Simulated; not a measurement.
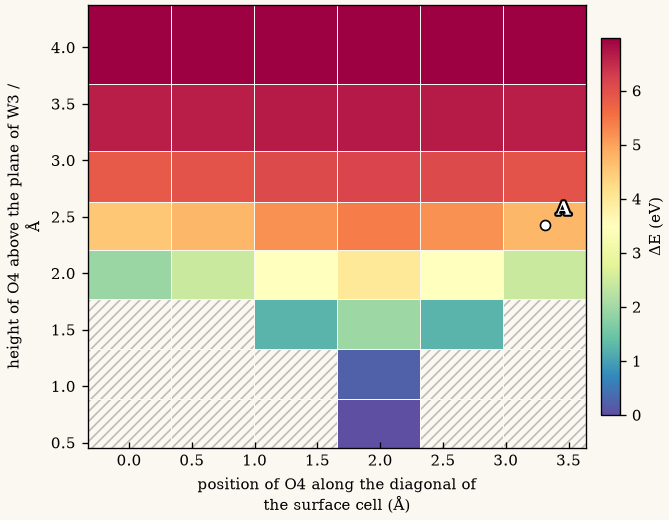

O on a W(100) slab cut from the Fm-3m phase, its upper half relaxed before the scan (3 atoms of substrate and one adsorbate in a 1 × 1 cell). 
- O is moved along a line over the surface and along the normal, above a rigid substrate.
- The first coordinate is: position of O4 along the diagonal of the surface cell, from above W3; the second: height of O4 above the plane of W3.
- The scan uses a 6 × 8 grid; 24 points were computed and 11 follow by symmetry. At 13 points there is no value (left out of the scan, as a rule where atoms come close).
- Points are written as (first, second).
- All energies are given in eV relative to the lowest grid point.
- Energies and slopes of some neighbouring points disagree (a jump in structure or state, or too coarse a mesh).
- These are results of an electronic-structure code, DFT LDA, scalar-relativistic, plane waves, PAW, not measurements. Settings: cutoff 420 eV, k-mesh 9×9×1, gaussian smearing 0.1 eV, spin-polarised.

In the figure: one coloured cell a grid point, hatched blanks where no value was computed, the point A.

Which way does the force act at A, and how strong is it?

A, at (3.31 Å, 2.43 Å), is not a stationary point. The computed force is 0.61 eV for each Å towards larger values of the first coordinate and 4 eV for each Å towards smaller values of the second coordinate.

PAW datasets: the set soft_1.

The run behind this (4 atoms in its input) needed 18 min on one thread of Intel Xeon Platinum 8488C (Sapphire Rapids). The command was `dft run input.yaml --threads 1 --pin off --max-ram 3072MiB --backend cpu --events-out ev --progress --plain --runs-dir out`. The host was shared, so the time is rough. The program was a development build.
